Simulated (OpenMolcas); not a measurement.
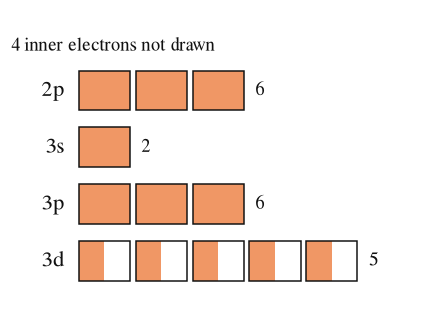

**Figure 1.** The outer shells of the leading configuration of the lowest level: a box for each of the 2l + 1 orbitals, shaded by the share of the shell that is filled, with the electron count at the right.

**Fe³⁺: multiconfigurational calculation (part 1 of 2)**

- system: Fe³⁺, among 5 point charges of −2.5 e at 1.95 Å, square pyramid (C4v), axial distortion 1.18, whose field is part of the energies.
- method: state-averaged CASSCF, active space 5 electrons in the shell 3d, basis ANO-RCC-VTZP, DKH2 scalar Hamiltonian, spin-orbit coupling by RASSI with atomic mean-field integrals (OpenMolcas)

### The input
```
&GATEWAY
Coord
1

Fe 0.0 0.0 0.0
Basis=ANO-RCC-VTZP
Group=NoSym
NoMove
AngMom=0.0 0.0 0.0
AMFI
XField
5 Angstrom 0
1.950000 0.000000 0.000000 -2.500000
0.000000 1.950000 0.000000 -2.500000
-1.950000 0.000000 0.000000 -2.500000
0.000000 -1.950000 0.000000 -2.500000
0.000000 0.000000 2.301000 -2.500000
&SEWARD
&RASSCF
FileOrb=start.orb
Symmetry=1
Spin=6
nActEl=5 0 0
Inactive=9
Ras2=5
CIRoot=1 1 1
SDav=1
CIMx=300
Iter=120 100
PrWF=0.3
OrbListing=Nothing
MaxOrb=0
SupSym
1
15 10 11 12 13 14 27 28 29 30 31 32 33 34 35 36
>>> COPY $Project.JobIph JOB001
&RASSCF
FileOrb=start.orb
Symmetry=1
Spin=4
nActEl=5 0 0
Inactive=9
Ras2=5
CIRoot=24 24 1
SDav=24
CIMx=300
Iter=120 100
PrWF=0.3
OrbListing=Nothing
MaxOrb=0
SupSym
1
15 10 11 12 13 14 27 28 29 30 31 32 33 34 35 36
>>> COPY $Project.JobIph JOB002
&RASSCF
FileOrb=start.orb
Symmetry=1
Spin=2
nActEl=5 0 0
Inactive=9
Ras2=5
CIRoot=75 75 1
SDav=75
CIMx=300
Iter=120 100
PrWF=0.3
OrbListing=Nothing
MaxOrb=0
SupSym
1
15 10 11 12 13 14 27 28 29 30 31 32 33 34 35 36
>>> COPY $Project.JobIph JOB003
&RASSI
NrOfJobIphs=3 1 24 75
1
1 2 3 4 5 6 7 8 9 10 11 12 13 14 15 16 17 18 19 20 21 22 23 24
1 2 3 4 5 6 7 8 9 10 11 12 13 14 15 16 17 18 19 20 21 22 23 24 25 26 27
28 29 30 31 32 33 34 35 36 37 38 39 40 41 42 43 44 45 46 47 48 49 50 51
52 53 54 55 56 57 58 59 60 61 62 63 64 65 66 67 68 69 70 71 72 73 74 75
IphNames
JOB001
JOB002
JOB003
EJob
SpinOrbit
DIPRint=1.0
SOCoupling=1000.0
Subsets=2
Property=9
'ANGMOM' 1 'ANGMOM' 2 'ANGMOM' 3 'MLTPL  1' 1 'MLTPL  1' 2 'MLTPL  1' 3
'AMFI' 1 'AMFI' 2 'AMFI' 3
SOProperty=3
'ANGMOM' 1 'ANGMOM' 2 'ANGMOM' 3
```

The file start.orb holds starting orbitals from an earlier step. A driver script formed the levels outside the program, from RASSI's spin-orbit matrix and the active-space energies, averaged over the components of each term or state.

Command:
```bash
OMP_NUM_THREADS=1 MOLCAS_MEM=1689 MOLCAS_PROJECT=a pymolcas a.inp > a.log  # once for each step of the input, in one work folder
```

### The program's output (extracts)
```
--- SEWARD ---
Basis set label: FE.ANO-RCC...6S5P3D2F1G.

      Electronic valence basis set:
      ------------------
      Associated Effective Charge  26.000000 au
      Associated Actual Charge     26.000000 au
      Nuclear Model: Point charge

      Shell  nPrim  nBasis  Cartesian Spherical Contaminant
         s      21       6        X
         p      15       5        X
         d      10       3                 X
         f       6       2                 X
         g       4       1                 X
                  Relativistic Douglas-Kroll-Hess integrals:
                    - DKH order of Hamiltonian: 2
                    - DKH order of Properties : 0
                  Atomic mean-field integrals
--- RASSCF ---
Wave function specifications:
      -----------------------------

      Number of closed shell electrons          18
      Number of electrons in active shells       5
      Max number of holes in RAS1 space          0
      Max nr of electrons in RAS3 space          0
      Number of inactive orbitals                9
      Number of active orbitals                  5
      Number of secondary orbitals              45
      Spin quantum number                      2.5
      State symmetry                             1
Orbital specifications:
      -----------------------

      Symmetry species                           1
                                                 a
      Frozen orbitals                            0
      Inactive orbitals                          9
      Active orbitals                            5
      RAS1 orbitals                              0
      RAS2 orbitals                              5
      RAS3 orbitals                              0
      Secondary orbitals                        45
      Deleted orbitals                           0
      Number of basis functions                 59
      Number of CSFs                             1
      Number of root(s) required                 1
      Iter CI   SX   CI       RASSCF       Energy    max ROT     max BLB   max BLB  Level Ln srch  Step   QN
          iter iter root      energy       change     param      element    value   shift minimum  type update
 Nr of preliminary CI iterations:   1
      Total energies have been shifted. Add                -1000.00 au
        1   1   11    1  -279.06681671    0.00E+00  -2.11E-01*  14  31 1  4.29E-01*  0.00   0.00    SX    NO
        2   1   14    1  -279.31626392   -2.49E-01*  5.08E-02    9  23 1  2.85E-01*  0.00   0.00    SX    NO
        3   1   13    1  -279.34406717   -2.78E-02* -4.50E-02    7  21 1 -1.26E-01*  0.00   0.00    SX    NO
        4   1   14    1  -279.35321506   -9.15E-03* -3.44E-02    9  23 1  8.24E-02*  0.00   0.00    SX    NO
        5   1   13    1  -279.35610979   -2.89E-03* -1.55E-02    9  23 1 -5.00E-02*  0.00   0.60    QN   YES
        6   1   11    1  -279.35841824   -2.31E-03* -1.00E-03    7  21 1 -3.80E-03*  0.00   1.08    QN   YES
        7   1   10    1  -279.35843224   -1.40E-05* -5.66E-04   11  33 1  5.03E-04*  0.00   0.89    QN   YES
        8   1    9    1  -279.35843282   -5.85E-07*  1.79E-04   11  28 1 -1.39E-04*  0.00   0.75    QN   YES
        9   1    6    1  -279.35843291   -9.06E-08* -8.10E-06   10  32 1 -1.02E-05   0.00   0.98    QN   YES
       10   1    5    1  -279.35843291   -2.06E-10   3.36E-06   10  32 1  2.80E-06   0.00   0.83    QN   YES
      Convergence after 10 iterations
       11   1    5    1  -279.35843291   -1.91E-11   3.36E-06    9  23 1  7.18E-07   0.00   0.83    QN   YES
      Natural orbitals and occupation numbers for root  1
      sym 1:   1.000000   1.000000   1.000000   1.000000   1.000000
::    RASSCF root number  1 Total energy:  -1279.35843291
--- RASSCF ---
Wave function specifications:
      -----------------------------

      Number of closed shell electrons          18
      Number of electrons in active shells       5
      Max number of holes in RAS1 space          0
      Max nr of electrons in RAS3 space          0
      Number of inactive orbitals                9
      Number of active orbitals                  5
      Number of secondary orbitals              45
      Spin quantum number                      1.5
      State symmetry                             1
Orbital specifications:
      -----------------------

      Symmetry species                           1
                                                 a
      Frozen orbitals                            0
      Inactive orbitals                          9
      Active orbitals                            5
      RAS1 orbitals                              0
      RAS2 orbitals                              5
      RAS3 orbitals                              0
      Secondary orbitals                        45
      Deleted orbitals                           0
      Number of basis functions                 59
      Number of CSFs                            24
      Number of root(s) required                24
      Iter CI   SX   CI       RASSCF       Energy    max ROT     max BLB   max BLB  Level Ln srch  Step   QN
          iter iter root      energy       change     param      element    value   shift minimum  type update
 Nr of preliminary CI iterations:   1
      Total energies have been shifted. Add                -1000.00 au
        1   1    9    0  -279.14223914    0.00E+00   2.02E-02   11  28 1 -2.17E-02*  0.00   0.00    SX    NO
        2   1   13    0  -279.14320608   -9.67E-04* -1.17E-02    7  23 1 -2.31E-02*  0.00   0.00    SX    NO
        3   1   13    0  -279.14342517   -2.19E-04*  8.19E-03    7  23 1  1.21E-02*  0.00   0.00    SX    NO
        4   1   12    0  -279.14351326   -8.81E-05* -5.50E-03    7  23 1 -8.63E-03*  0.00   0.00    SX    NO
        5   1   12    0  -279.14355387   -4.06E-05*  2.19E-03    7  23 1  5.72E-03*  0.00   0.60    LS   YES
        6   1    7    0  -279.14358643   -3.26E-05*  4.33E-05   10  32 1  5.70E-05   0.00   1.01    QN   YES
        7   1    7    0  -279.14358643   -5.40E-09  -1.20E-05    7  23 1 -1.31E-05   0.00   0.86    QN   YES
      Convergence after  7 iterations
        8   1    7    0  -279.14358643   -3.75E-10  -1.20E-05    7  23 1 -1.79E-06   0.00   0.86    QN   YES
      Natural orbitals and occupation numbers for root  1
      sym 1:   0.312161   1.025286   0.957559   1.685758   1.019236
      Natural orbitals and occupation numbers for root  2
      sym 1:   0.312161   1.685758   0.957559   1.019236   1.025286
      Natural orbitals and occupation numbers for root  3
      sym 1:   0.537153   1.000000   1.462847   1.000000   1.000000
::    RASSCF root number  1 Total energy:  -1279.20574200
::    RASSCF root number  2 Total energy:  -1279.20574200
::    RASSCF root number  3 Total energy:  -1279.19960534
::    RASSCF root number  4 Total energy:  -1279.19604522
::    RASSCF root number  5 Total energy:  -1279.19459280
::    RASSCF root number  6 Total energy:  -1279.19459280
::    RASSCF root number  7 Total energy:  -1279.19369203
::    RASSCF root number  8 Total energy:  -1279.18945545
::    RASSCF root number  9 Total energy:  -1279.18762375
::    RASSCF root number 10 Total energy:  -1279.17693631
::    RASSCF root number 11 Total energy:  -1279.17693631
::    RASSCF root number 12 Total energy:  -1279.16026694
::    RASSCF root number 13 Total energy:  -1279.15519911
::    RASSCF root number 14 Total energy:  -1279.15369297
::    RASSCF root number 15 Total energy:  -1279.14694911
::    RASSCF root number 16 Total energy:  -1279.13871499
::    RASSCF root number 17 Total energy:  -1279.13871499
::    RASSCF root number 18 Total energy:  -1279.07557174
::    RASSCF root number 19 Total energy:  -1279.06773105
::    RASSCF root number 20 Total energy:  -1279.06773105
::    RASSCF root number 21 Total energy:  -1279.06360219
::    RASSCF root number 22 Total energy:  -1279.05438068
::    RASSCF root number 23 Total energy:  -1279.05438068
::    RASSCF root number 24 Total energy:  -1279.04817489
--- RASSCF ---
Wave function specifications:
      -----------------------------

      Number of closed shell electrons          18
      Number of electrons in active shells       5
      Max number of holes in RAS1 space          0
      Max nr of electrons in RAS3 space          0
      Number of inactive orbitals                9
      Number of active orbitals                  5
      Number of secondary orbitals              45
      Spin quantum number                      0.5
      State symmetry                             1
Orbital specifications:
      -----------------------

      Symmetry species                           1
                                                 a
      Frozen orbitals                            0
      Inactive orbitals                          9
      Active orbitals                            5
      RAS1 orbitals                              0
      RAS2 orbitals                              5
      RAS3 orbitals                              0
      Secondary orbitals                        45
      Deleted orbitals                           0
      Number of basis functions                 59
      Number of CSFs                            75
      Number of root(s) required                75
      Iter CI   SX   CI       RASSCF       Energy    max ROT     max BLB   max BLB  Level Ln srch  Step   QN
          iter iter root      energy       change     param      element    value   shift minimum  type update
 Nr of preliminary CI iterations:   1
      Total energies have been shifted. Add                -1000.00 au
        1   1   11    0  -279.01548885    0.00E+00  -1.24E-02   13  30 1 -1.31E-02*  0.00   0.00    SX    NO
        2   1   12    0  -279.01584361   -3.55E-04* -6.64E-03    7  23 1 -1.39E-02*  0.00   0.00    SX    NO
        3   1   12    0  -279.01592120   -7.76E-05*  4.42E-03    7  23 1  7.37E-03*  0.00   0.00    SX    NO
        4   1   12    0  -279.01595263   -3.14E-05* -2.86E-03    7  23 1 -5.27E-03*  0.00   0.00    SX    NO
        5   1   11    0  -279.01596667   -1.40E-05*  1.13E-03    7  23 1  3.48E-03*  0.00   0.60    QN   YES
        6   1    6    0  -279.01597780   -1.11E-05* -6.72E-06   13  30 1 -5.89E-06   0.00   1.00    QN   YES
        7   1    4    0  -279.01597780   -1.27E-10  -1.34E-06   13  35 1  1.39E-06   0.00   0.87    QN   YES
      Convergence after  7 iterations
        8   1    4    0  -279.01597780   -7.50E-12  -1.34E-06    7  23 1 -3.52E-07   0.00   0.87    QN   YES
      Natural orbitals and occupation numbers for root  1
      sym 1:   1.616862   0.303658   0.411354   1.616862   1.051265
      Natural orbitals and occupation numbers for root  2
      sym 1:   0.331566   1.136642   0.875754   1.529312   1.126727
      Natural orbitals and occupation numbers for root  3
      sym 1:   0.331566   0.875754   1.529312   1.136642   1.126727
::    RASSCF root number  1 Total energy:  -1279.13390672
::    RASSCF root number  2 Total energy:  -1279.13064051
::    RASSCF root number  3 Total energy:  -1279.13064051
::    RASSCF root number  4 Total energy:  -1279.12603609
::    RASSCF root number  5 Total energy:  -1279.12505909
::    RASSCF root number  6 Total energy:  -1279.12504091
::    RASSCF root number  7 Total energy:  -1279.12396327
::    RASSCF root number  8 Total energy:  -1279.12396327
::    RASSCF root number  9 Total energy:  -1279.12124447
::    RASSCF root number 10 Total energy:  -1279.12041342
::    RASSCF root number 11 Total energy:  -1279.12011437
::    RASSCF root number 12 Total energy:  -1279.11963821
::    RASSCF root number 13 Total energy:  -1279.11963821
::    RASSCF root number 14 Total energy:  -1279.10554356
::    RASSCF root number 15 Total energy:  -1279.10220500
::    RASSCF root number 16 Total energy:  -1279.10220500
::    RASSCF root number 17 Total energy:  -1279.09369525
::    RASSCF root number 18 Total energy:  -1279.09345196
::    RASSCF root number 19 Total energy:  -1279.09251079
::    RASSCF root number 20 Total energy:  -1279.09186335
::    RASSCF root number 21 Total energy:  -1279.09186335
::    RASSCF root number 22 Total energy:  -1279.09026530
::    RASSCF root number 23 Total energy:  -1279.09026530
::    RASSCF root number 24 Total energy:  -1279.08843962
::    RASSCF root number 25 Total energy:  -1279.07970924
::    RASSCF root number 26 Total energy:  -1279.07785025
::    RASSCF root number 27 Total energy:  -1279.07785025
::    RASSCF root number 28 Total energy:  -1279.07704349
::    RASSCF root number 29 Total energy:  -1279.07684916
::    RASSCF root number 30 Total energy:  -1279.07465268
```

(Continued in part 2.) Outcome of the run: converged.

Time and hardware: the OpenMolcas run behind this needed 27 s of wall time on one thread of Arm Neoverse V1. The host was shared with other jobs, which can slow a run.
